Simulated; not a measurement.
# Ti: the cost of one run

Computed with an electronic-structure code (DFT PBE, scalar-relativistic, plane waves, PAW, unless a step's input says otherwise).

27 further runs of the same task are left out: 27 set aside as unsound or not needed.

## Step 1: Starting point

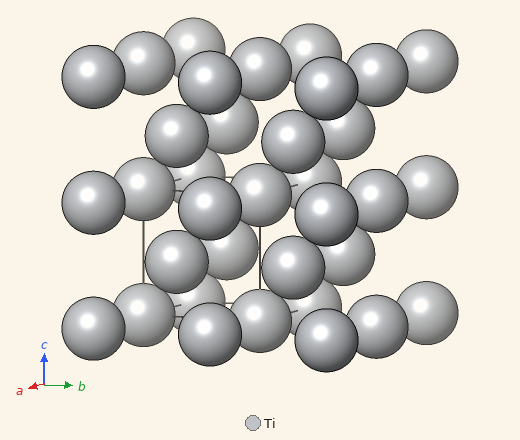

The starting structure, seen slightly off an axis (titanium light grey). 2×2×2 cells are drawn. Atoms on the faces are drawn again on the opposite ones. The cell drawn here is the conventional one.

Coordinates:

```
Ti
1.0
    -1.64100    1.64100    1.64100
     1.64100   -1.64100    1.64100
     1.64100    1.64100   -1.64100
Ti
1
Direct
  0.00000 0.00000 0.00000
```

The structure comes from the Crystallography Open Database.

## Step 5: Setting up the map

The energy is mapped over volume and the cell's shape.

- volume per atom: 7 values from 14.49 to 20.01 Å³
- c/a of the conventional cell: 9 values from 0.861 to 1.566

Nothing else is relaxed (symmetry fixes all fractional coordinates). Energies count from the relaxed crystal. Points are written as (first, second).

(The set-up runs are not shown.)

## Step 6: The run at (20.01 Å³, 1.000)

input.yaml reads:

```yaml
crystal:
  lattice:
    - [-1.7101754206, 1.7101754206, 1.7101754206]
    - [1.7101754206, -1.7101754206, 1.7101754206]
    - [1.7101754206, 1.7101754206, -1.7101754206]
  atoms:
    - { symbol: Ti, position: [0.0, 0.0, 0.0] }
basis:
  ecutwfc: 520.0
kpoints:
  mp_grid: { grid: [22, 22, 22] }
hamiltonian:
  xc: pbe
  pseudopotentials: { kind: paw, paw: { folder: soft_1 } }
scf:
  occupations: { method: gaussian, width: 0.15 }
output:
  forces: true
  stress: true
  eigenvalues: true
  write_density: true
  write_potential: true
  elf: true
  volumetric_format: npy
```

Started as:

```sh
> dft run input.yaml --threads 1 --pin off --max-ram 2048MiB --backend cpu --events-out ev --progress --plain --runs-dir out
```

**Question.** How long does this run take on 1 thread of Arm Neoverse N1, shared host, and how much memory does it need?

About 11 s, with a peak of 0.36 GiB.
